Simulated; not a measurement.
# Ni₃Ge: a line through a two-coordinate scan

How does the energy of Ni₃Ge (Pm-3m, No. 221; 4 atoms in the cell) vary with volume per atom, at total spin moment of the cell, held fixed = 1.5 μB?

Program: an electronic-structure code. Level of theory: DFT PBE, scalar-relativistic, plane waves, PAW. These are calculated values, not measurements.

56 further runs of the same task are left out: 56 set aside as unsound or not needed.

### Step 1. The system as given

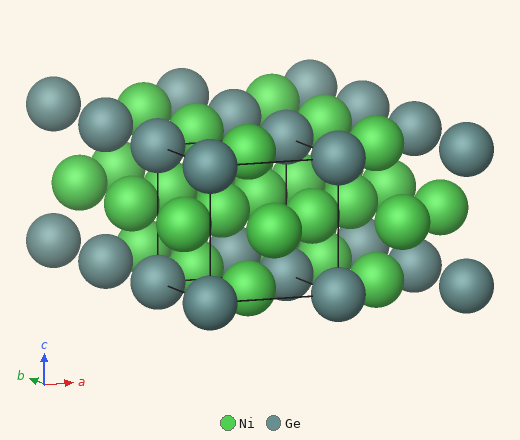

The starting structure, seen slightly off an axis (nickel green, germanium teal). 2×3×1 cells are drawn. Atoms on the faces are drawn again on the opposite ones.

Coordinates:

```
Ni Ge
1.0
     3.57777    0.00000    0.00000
     0.00000    3.57777    0.00000
     0.00000    0.00000    3.57777
Ni Ge
3 1
Direct
  0.50000 0.00000 0.50000
  0.00000 0.50000 0.50000
  0.50000 0.50000 0.00000
  0.00000 0.00000 0.00000
```

It goes back to an entry of the Materials Project, which need not be the stable form.

It is the result of an earlier relaxation at this level (volume 11.45 Å³/atom; gap on the mesh: none (metal)).

### Step 2. The scan

The energy is mapped over volume and a fixed ferromagnetic moment.

The axes are (1) volume per atom: 9 values from 9.39 to 13.51 Å³; (2) total spin moment of the cell, held fixed: 11 values from 0.0 to 3.0 μB.

Nothing else is relaxed (shape and fractional coordinates fixed). Points are written as (first, second).

### Step 3. The run at (9.39 Å³, 1.5 μB)

The input, input.yaml:

```yaml
crystal:
  lattice:
    - [3.3487111698, 0.0, 0.0]
    - [0.0, 3.3487111698, 0.0]
    - [0.0, 0.0, 3.3487111698]
  atoms:
    - { symbol: Ni, position: [0.5, 0.0, 0.5], spin: 0.5 }
    - { symbol: Ni, position: [0.0, 0.5, 0.5], spin: 0.5 }
    - { symbol: Ni, position: [0.5, 0.5, 0.0], spin: 0.5 }
    - { symbol: Ge, position: [0.0, 0.0, 0.0] }
basis:
  ecutwfc: 520.0
kpoints:
  mp_grid: { grid: [12, 12, 12] }
hamiltonian:
  xc: pbe
scf:
  occupations: { method: gaussian, width: 0.15 }
  lower_state_search: "off"
output:
  forces: true
  stress: true
  eigenvalues: true
  populations: true
magnetization:
  spin_polarized: true
  initial_magnetization: 1.5
  spin_locking: { lock_magnetization: hard }
```

Started as:

```console
$ dft run input.yaml --threads 4 --pin off --max-ram 8192MiB --backend cpu --events-out ev --progress --plain --runs-dir out
```

The log of the run (excerpt; [...] marks lines left out):

```text
Warning: output.stress: scf.convergence.dr2_threshold = 1e-7 eV (the SCF's general default) is looser than the 4e-10 eV advised for a printed stress (1e-10 eV for each atom of the cell: 4). What an SCF threshold leaves in a stress goes as its square root, and in the free energy as the [...]
Warning: RAYON_NUM_THREADS=4 ignored (pool sized by the plan → 4); use --threads N
[...]
Pseudopotentials: kind: paw
Pseudopotential: Ni, paw, valence charge 18, recommended cutoff 420 eV (normal), Ni.paw
Pseudopotential: Ge, paw, valence charge 14, recommended cutoff 420 eV (normal), Ge.paw
Functional definition: PBE
[...]
Crystal: 4 atoms, lattice volume = 37.552 Å³
Basis set: ecut = 520 eV, 1021 PW (Γ), exchange–correlation on 50×50×50 points (8 copies of the dense FFT grid, shifted against one another)
Bands: 42, of which v1, the nominal top of the filled ones, is band 34 counted from 1 (33 counted from 0)
Symmetry: 48 space group operations
Space group: Pm-3m (ITA 221), of the structure as read, at distance tolerance 3.3e-5 Å
Magnetic group: BNS 221.92 (UNI 1594), of the structure as read, at distance tolerance 3.3e-5 Å
k-points: 84 of 1728
[...]
Starting moments: Σ|m| = 1.5 μB on 3 of 4 sites
[...]
SCF iter   1: F=—  HF=-21814.049251 eV  |F-HF|=—  |Δ(HF+E_count)|=         —  Δρ=4.03e-2 (↑4.03e-2 ↓3.61e-2)  dr2=2.06e0  dr2_m=3.49e-2  M=1.500 μB ∫|m|=1.500 μB  β_m=0.30  ethr=3.04e-3  ⟨swp⟩=1.3  Hψ=32173  notcnv=0
[...]
spin=Collinear: Kerker preconditioning applied to the charge; magnetization (m = ρ↑ − ρ↓) channel mixes plain (no charge-response kernel on spin).
[...]
SCF iter  10: F=-21813.590088 eV  HF=-21813.590088 eV  |F-HF|=4.41e-9  |Δ(HF+E_count)|=   7.13e-8  Δρ=2.11e-6 (↑2.11e-6 ↓1.67e-6)  dr2=3.79e-9  dr2_m=1.47e-10  M=1.500 μB ∫|m|=1.562 μB  ethr=1.47e-10  ⟨swp⟩=10.3  Hψ=35397  notcnv=0
[...]
SCF converged after 10 iterations
Stability checked in part: among states of this total moment the steps that led to this state did not find it unstable. No probe was made; neither looks for a lower state of another moment (fixed_total_moment; see scf.lower_state_search)
Magnetization: 1.5000 μB (34.7500 up, 33.2500 down)
Absolute magnetization: 1.5634 μB (∫|ρ↑−ρ↓|, with the PAW one-centre terms)
Spin contamination: 0.0100 ħ² per cell (⟨S²⟩ above its minimum at these occupations)
Per-site moments (μB) at R_I (Å): [(0.4964206588292078, 0.9767572552652956), (0.49642065882920844, 0.9767572552652956), (0.49642065882920733, 0.9767572552652956), (0.02615015422438165, 0.9767572552652956)]
Free energy (F): -21813.590088 eV
[...]
E sigma→0 (E₀):  -21813.576180 eV
Entropy (-TS):   -0.027816 eV (-6.954 meV/atom)
Fermi energy:    22.899503 (↑ 23.359204, ↓ 22.439802) eV
[...]
--- Forces (eV/Å), atoms counted from 1 ---
  atom   1  Ni     0.00000000    -0.00000000     0.00000000
  atom   2  Ni     0.00000000    -0.00000000     0.00000000
  atom   3  Ni     0.00000000    -0.00000000    -0.00000000
  atom   4  Ge    -0.00000000     0.00000000    -0.00000000
[...]
--- Stress (GPa, compression-positive) ---
       64.758558      -0.000000       0.000000
       -0.000000      64.758558       0.000000
        0.000000       0.000000      64.758558
  P = ⅓ Tr σ = 64.7586 GPa (647.586 kbar)
--- Band table (eV; the first three rows and the last of 168) ---
[...]
--- Löwdin populations: 4 sites ---
  site symbol       q [e]    m [muB]
     0     Ni     17.6060     0.4715
     1     Ni     17.6060     0.4715
     2     Ni     17.6060     0.4715
     3     Ge     14.5710     0.1165
  spilling = 0.008987 (of n_electrons = 68.000000)
```

Wall time 5.8 s (4 threads of Intel Xeon Platinum 8488C (Sapphire Rapids), shared host); peak memory 0.61 GiB.

### Step 4. Point (9.90 Å³, 1.5 μB)

Edit input.yaml of step 3 so:

```diff
@@ -2,5 +2,5 @@
   lattice:
-    - [3.3487111698, 0.0, 0.0]
-    - [0.0, 3.3487111698, 0.0]
-    - [0.0, 0.0, 3.3487111698]
+    - [3.408972839, 0.0, 0.0]
+    - [0.0, 3.408972839, 0.0]
+    - [0.0, 0.0, 3.408972839]
   atoms:
```

Started as:

```console
$ dft run input.yaml --threads 4 --pin off --max-ram 8192MiB --backend cpu --events-out ev --progress --plain --runs-dir out
```

The log of the run (excerpt; [...] marks lines left out):

```text
[...]
SCF converged after 10 iterations
Stability checked in part: among states of this total moment the steps that led to this state did not find it unstable. No probe was made; neither looks for a lower state of another moment (fixed_total_moment; see scf.lower_state_search)
Magnetization: 1.5000 μB (34.7500 up, 33.2500 down)
Absolute magnetization: 1.5762 μB (∫|ρ↑−ρ↓|, with the PAW one-centre terms)
Spin contamination: 0.0115 ħ² per cell (⟨S²⟩ above its minimum at these occupations)
Per-site moments (μB) at R_I (Å): [(0.5001187533681921, 0.9943344721767833), (0.5001187533681912, 0.9943344721767833), (0.5001187533681916, 0.9943344721767833), (0.024022649437986415, 0.9943344721767833)]
Free energy (F): -21814.274196 eV
[...]
E sigma→0 (E₀):  -21814.260119 eV
Entropy (-TS):   -0.028154 eV (-7.038 meV/atom)
Fermi energy:    21.476157 (↑ 21.889203, ↓ 21.063111) eV
[...]
--- Forces (eV/Å), atoms counted from 1 ---
  atom   1  Ni     0.00000000    -0.00000000    -0.00000000
  atom   2  Ni     0.00000000     0.00000000     0.00000000
  atom   3  Ni     0.00000000     0.00000000    -0.00000000
  atom   4  Ge     0.00000000     0.00000000    -0.00000000
[...]
--- Stress (GPa, compression-positive) ---
       42.450525       0.000000       0.000000
        0.000000      42.450525       0.000000
        0.000000       0.000000      42.450525
  P = ⅓ Tr σ = 42.4505 GPa (424.505 kbar)
--- Band table (eV; the first three rows and the last of 168) ---
[...]
--- Löwdin populations: 4 sites ---
  site symbol       q [e]    m [muB]
     0     Ni     17.6006     0.4762
     1     Ni     17.6006     0.4762
     2     Ni     17.6006     0.4762
     3     Ge     14.5857     0.1061
  spilling = 0.009008 (of n_electrons = 68.000000)
```

Wall time 6.2 s (4 threads of Intel Xeon Platinum 8488C (Sapphire Rapids), shared host); peak memory 0.61 GiB.

### Step 5. Grid point (10.42 Å³, 1.5 μB)

Edit input.yaml of step 4 so:

```diff
@@ -2,5 +2,5 @@
   lattice:
-    - [3.408972839, 0.0, 0.0]
-    - [0.0, 3.408972839, 0.0]
-    - [0.0, 0.0, 3.408972839]
+    - [3.4670652073, 0.0, 0.0]
+    - [0.0, 3.4670652073, 0.0]
+    - [0.0, 0.0, 3.4670652073]
   atoms:
```

Started as:

```console
$ dft run input.yaml --threads 4 --pin off --max-ram 8192MiB --backend cpu --events-out ev --progress --plain --runs-dir out
```

The log of the run (excerpt; [...] marks lines left out):

```text
Warning: output.stress: scf.convergence.dr2_threshold = 1e-7 eV (the SCF's general default) is looser than the 4e-10 eV advised for a printed stress (1e-10 eV for each atom of the cell: 4). What an SCF threshold leaves in a stress goes as its square root, and in the free energy as the [...]
Warning: RAYON_NUM_THREADS=4 ignored (pool sized by the plan → 4); use --threads N
[...]
[... 4 set-up lines as earlier in the session ...]
[...]
Crystal: 4 atoms, lattice volume = 41.676 Å³
Basis set: ecut = 520 eV, 1141 PW (Γ), exchange–correlation on 54×54×54 points (8 copies of the dense FFT grid, shifted against one another)
Bands: 42, of which v1, the nominal top of the filled ones, is band 34 counted from 1 (33 counted from 0)
[... 1 set-up line as earlier in the session ...]
Space group: Pm-3m (ITA 221), of the structure as read, at distance tolerance 3.5e-5 Å
[...]
Per-site moments (μB) at R_I (Å): [(0.5034400104187247, 1.0112789440453316), (0.5034400104187257, 1.0112789440453316), (0.5034400104187255, 1.0112789440453316), (0.02208449902156762, 1.0112789440453316)]
Free energy (F): -21814.705621 eV
[...]
E sigma→0 (E₀):  -21814.691291 eV
Entropy (-TS):   -0.028661 eV (-7.165 meV/atom)
Fermi energy:    20.195698 (↑ 20.567261, ↓ 19.824136) eV
[...]
--- Forces (eV/Å), atoms counted from 1 ---
  atom   1  Ni     0.00000000    -0.00000000    -0.00000000
  atom   2  Ni     0.00000000    -0.00000000     0.00000000
  atom   3  Ni    -0.00000000    -0.00000000     0.00000000
  atom   4  Ge    -0.00000000     0.00000000     0.00000000
[...]
--- Stress (GPa, compression-positive) ---
       25.410513      -0.000000       0.000000
        0.000000      25.410513       0.000000
        0.000000       0.000000      25.410513
  P = ⅓ Tr σ = 25.4105 GPa (254.105 kbar)
--- Band table (eV; the first three rows and the last of 168) ---
[...]
--- Löwdin populations: 4 sites ---
  site symbol       q [e]    m [muB]
     0     Ni     17.5964     0.4804
     1     Ni     17.5964     0.4804
     2     Ni     17.5964     0.4804
     3     Ge     14.5980     0.0968
  spilling = 0.009014 (of n_electrons = 68.000000)
```

It took 5.4 s on 4 threads of Intel Xeon Platinum 8488C (Sapphire Rapids), shared host; peak memory 0.61 GiB.

### Step 6. The run at (10.93 Å³, 1.5 μB)

Edit input.yaml of step 5 so:

```diff
@@ -2,5 +2,5 @@
   lattice:
-    - [3.4670652073, 0.0, 0.0]
-    - [0.0, 3.4670652073, 0.0]
-    - [0.0, 0.0, 3.4670652073]
+    - [3.52327347, 0.0, 0.0]
+    - [0.0, 3.52327347, 0.0]
+    - [0.0, 0.0, 3.52327347]
   atoms:
```

Started as:

```console
$ dft run input.yaml --threads 4 --pin off --max-ram 8192MiB --backend cpu --events-out ev --progress --plain --runs-dir out
```

The log of the run (excerpt; [...] marks lines left out):

```text
[...]
SCF converged after 10 iterations
Stability checked in part: among states of this total moment the steps that led to this state did not find it unstable. No probe was made; neither looks for a lower state of another moment (fixed_total_moment; see scf.lower_state_search)
Magnetization: 1.5000 μB (34.7500 up, 33.2500 down)
Absolute magnetization: 1.6026 μB (∫|ρ↑−ρ↓|, with the PAW one-centre terms)
Spin contamination: 0.0148 ħ² per cell (⟨S²⟩ above its minimum at these occupations)
Per-site moments (μB) at R_I (Å): [(0.5064821326442315, 1.027673857077309), (0.506482132644231, 1.027673857077309), (0.5064821326442308, 1.027673857077309), (0.02028981939241985, 1.027673857077309)]
Free energy (F): -21814.944532 eV
[...]
E sigma→0 (E₀):  -21814.929830 eV
Entropy (-TS):   -0.029405 eV (-7.351 meV/atom)
Fermi energy:    19.035407 (↑ 19.369739, ↓ 18.701075) eV
[...]
--- Forces (eV/Å), atoms counted from 1 ---
  atom   1  Ni     0.00000000    -0.00000000    -0.00000000
  atom   2  Ni     0.00000000    -0.00000000    -0.00000000
  atom   3  Ni     0.00000000    -0.00000000    -0.00000000
  atom   4  Ge    -0.00000000     0.00000000    -0.00000000
[...]
--- Stress (GPa, compression-positive) ---
       12.326064      -0.000000       0.000000
       -0.000000      12.326064       0.000000
        0.000000       0.000000      12.326064
  P = ⅓ Tr σ = 12.3261 GPa (123.261 kbar)
--- Band table (eV; the first three rows and the last of 168) ---
[...]
--- Löwdin populations: 4 sites ---
  site symbol       q [e]    m [muB]
     0     Ni     17.5931     0.4843
     1     Ni     17.5931     0.4843
     2     Ni     17.5931     0.4843
     3     Ge     14.6085     0.0882
  spilling = 0.009004 (of n_electrons = 68.000000)
```

Run time: 5.7 s. Hardware: 4 threads of Intel Xeon Platinum 8488C (Sapphire Rapids), shared host; peak memory 0.63 GiB.

### Step 7. Grid point (11.45 Å³, 1.5 μB)

Edit input.yaml of step 6 so:

```diff
@@ -2,5 +2,5 @@
   lattice:
-    - [3.52327347, 0.0, 0.0]
-    - [0.0, 3.52327347, 0.0]
-    - [0.0, 0.0, 3.52327347]
+    - [3.5777663143, 0.0, 0.0]
+    - [0.0, 3.5777663143, 0.0]
+    - [0.0, 0.0, 3.5777663143]
   atoms:
```

Started as:

```console
$ dft run input.yaml --threads 4 --pin off --max-ram 8192MiB --backend cpu --events-out ev --progress --plain --runs-dir out
```

The log of the run (excerpt; [...] marks lines left out):

```text
[...]
SCF converged after 10 iterations
Stability checked in part: among states of this total moment the steps that led to this state did not find it unstable. No probe was made; neither looks for a lower state of another moment (fixed_total_moment; see scf.lower_state_search)
Magnetization: 1.5000 μB (34.7500 up, 33.2500 down)
Absolute magnetization: 1.6167 μB (∫|ρ↑−ρ↓|, with the PAW one-centre terms)
Spin contamination: 0.0166 ħ² per cell (⟨S²⟩ above its minimum at these occupations)
Per-site moments (μB) at R_I (Å): [(0.5093151869806105, 1.0435684142162114), (0.5093151869806103, 1.0435684142162114), (0.5093151869806102, 1.0435684142162114), (0.018651546175670913, 1.0435684142162114)]
Free energy (F): -21815.035533 eV
[...]
E sigma→0 (E₀):  -21815.020308 eV
Entropy (-TS):   -0.030450 eV (-7.613 meV/atom)
Fermi energy:    17.978425 (↑ 18.278975, ↓ 17.677875) eV
[...]
--- Forces (eV/Å), atoms counted from 1 ---
  atom   1  Ni    -0.00000000    -0.00000000     0.00000000
  atom   2  Ni     0.00000000    -0.00000000     0.00000000
  atom   3  Ni     0.00000000    -0.00000000    -0.00000000
  atom   4  Ge    -0.00000000     0.00000000     0.00000000
[...]
--- Stress (GPa, compression-positive) ---
        2.265321       0.000000       0.000000
        0.000000       2.265321       0.000000
        0.000000       0.000000       2.265321
  P = ⅓ Tr σ = 2.2653 GPa (22.653 kbar)
--- Band table (eV; the first three rows and the last of 168) ---
[...]
--- Löwdin populations: 4 sites ---
  site symbol       q [e]    m [muB]
     0     Ni     17.5907     0.4880
     1     Ni     17.5907     0.4880
     2     Ni     17.5907     0.4880
     3     Ge     14.6173     0.0802
  spilling = 0.008978 (of n_electrons = 68.000000)
```

Wall time 6.1 s (4 threads of Intel Xeon Platinum 8488C (Sapphire Rapids), shared host); peak memory 0.65 GiB.

### Step 8. The run at (11.96 Å³, 1.5 μB)

Edit input.yaml of step 7 so:

```diff
@@ -2,5 +2,5 @@
   lattice:
-    - [3.5777663143, 0.0, 0.0]
-    - [0.0, 3.5777663143, 0.0]
-    - [0.0, 0.0, 3.5777663143]
+    - [3.6306033042, 0.0, 0.0]
+    - [0.0, 3.6306033042, 0.0]
+    - [0.0, 0.0, 3.6306033042]
   atoms:
```

Started as:

```console
$ dft run input.yaml --threads 4 --pin off --max-ram 8192MiB --backend cpu --events-out ev --progress --plain --runs-dir out
```

The log of the run (excerpt; [...] marks lines left out):

```text
[...]
SCF converged after 11 iterations
Stability checked in part: among states of this total moment the steps that led to this state did not find it unstable. No probe was made; neither looks for a lower state of another moment (fixed_total_moment; see scf.lower_state_search)
an eigenvalue changed by more than its tolerance at an iteration that met the thresholds in force, so the SCF went on 1 time: the last check found none over its tolerance
Magnetization: 1.5000 μB (34.7500 up, 33.2500 down)
Absolute magnetization: 1.6310 μB (∫|ρ↑−ρ↓|, with the PAW one-centre terms)
Spin contamination: 0.0185 ħ² per cell (⟨S²⟩ above its minimum at these occupations)
Per-site moments (μB) at R_I (Å): [(0.5119907195354872, 1.0589799891817187), (0.511990719535487, 1.0589799891817187), (0.5119907195354876, 1.0589799891817187), (0.017168735147234916, 1.0589799891817187)]
Free energy (F): -21815.012850 eV
[...]
E sigma→0 (E₀):  -21814.996969 eV
Entropy (-TS):   -0.031763 eV (-7.941 meV/atom)
Fermi energy:    17.012585 (↑ 17.282187, ↓ 16.742982) eV
[...]
--- Forces (eV/Å), atoms counted from 1 ---
  atom   1  Ni     0.00000000    -0.00000000     0.00000000
  atom   2  Ni     0.00000000    -0.00000000     0.00000000
  atom   3  Ni     0.00000000     0.00000000    -0.00000000
  atom   4  Ge    -0.00000000    -0.00000000    -0.00000000
[...]
--- Stress (GPa, compression-positive) ---
       -5.453816       0.000000       0.000000
        0.000000      -5.453816       0.000000
        0.000000       0.000000      -5.453816
  P = ⅓ Tr σ = -5.4538 GPa (-54.538 kbar)
--- Band table (eV; the first three rows and the last of 168) ---
[...]
--- Löwdin populations: 4 sites ---
  site symbol       q [e]    m [muB]
     0     Ni     17.5892     0.4914
     1     Ni     17.5892     0.4914
     2     Ni     17.5892     0.4914
     3     Ge     14.6246     0.0726
  spilling = 0.008940 (of n_electrons = 68.000000)
```

It took 7.3 s on 4 threads of Intel Xeon Platinum 8488C (Sapphire Rapids), shared host; peak memory 0.67 GiB.

### Step 9. Grid point (12.48 Å³, 1.5 μB)

Edit input.yaml of step 8 so:

```diff
@@ -2,5 +2,5 @@
   lattice:
-    - [3.6306033042, 0.0, 0.0]
-    - [0.0, 3.6306033042, 0.0]
-    - [0.0, 0.0, 3.6306033042]
+    - [3.682065633, 0.0, 0.0]
+    - [0.0, 3.682065633, 0.0]
+    - [0.0, 0.0, 3.682065633]
   atoms:
```

Started as:

```console
$ dft run input.yaml --threads 4 --pin off --max-ram 8192MiB --backend cpu --events-out ev --progress --plain --runs-dir out
```

The log of the run (excerpt; [...] marks lines left out):

```text
Warning: output.stress: scf.convergence.dr2_threshold = 1e-7 eV (the SCF's general default) is looser than the 4e-10 eV advised for a printed stress (1e-10 eV for each atom of the cell: 4). What an SCF threshold leaves in a stress goes as its square root, and in the free energy as the [...]
Warning: RAYON_NUM_THREADS=4 ignored (pool sized by the plan → 4); use --threads N
[...]
[... 4 set-up lines as earlier in the session ...]
[...]
Crystal: 4 atoms, lattice volume = 49.920 Å³
Basis set: ecut = 520 eV, 1357 PW (Γ), exchange–correlation on 60×60×60 points (8 copies of the dense FFT grid, shifted against one another)
Bands: 42, of which v1, the nominal top of the filled ones, is band 34 counted from 1 (33 counted from 0)
[... 1 set-up line as earlier in the session ...]
Space group: Pm-3m (ITA 221), of the structure as read, at distance tolerance 3.7e-5 Å
[...]
Per-site moments (μB) at R_I (Å): [(0.5145725455046941, 1.0739906008706481), (0.5145725455046942, 1.0739906008706481), (0.5145725455046938, 1.0739906008706481), (0.015713298623232338, 1.0739906008706481)]
Free energy (F): -21814.902713 eV
[...]
E sigma→0 (E₀):  -21814.886122 eV
Entropy (-TS):   -0.033182 eV (-8.296 meV/atom)
Fermi energy:    16.124031 (↑ 16.365264, ↓ 15.882798) eV
[...]
--- Forces (eV/Å), atoms counted from 1 ---
  atom   1  Ni    -0.00000000    -0.00000000    -0.00000000
  atom   2  Ni     0.00000000     0.00000000    -0.00000000
  atom   3  Ni     0.00000000     0.00000000     0.00000000
  atom   4  Ge    -0.00000000     0.00000000     0.00000000
[...]
--- Stress (GPa, compression-positive) ---
      -11.380517       0.000000       0.000000
        0.000000     -11.380517       0.000000
        0.000000       0.000000     -11.380517
  P = ⅓ Tr σ = -11.3805 GPa (-113.805 kbar)
--- Band table (eV; the first three rows and the last of 168) ---
[...]
--- Löwdin populations: 4 sites ---
  site symbol       q [e]    m [muB]
     0     Ni     17.5883     0.4948
     1     Ni     17.5883     0.4948
     2     Ni     17.5883     0.4948
     3     Ge     14.6305     0.0654
  spilling = 0.008890 (of n_electrons = 68.000000)
```

It took 8.6 s on 4 threads of Intel Xeon Platinum 8488C (Sapphire Rapids), shared host; peak memory 0.67 GiB.

(Continued in part 2 of 2.)
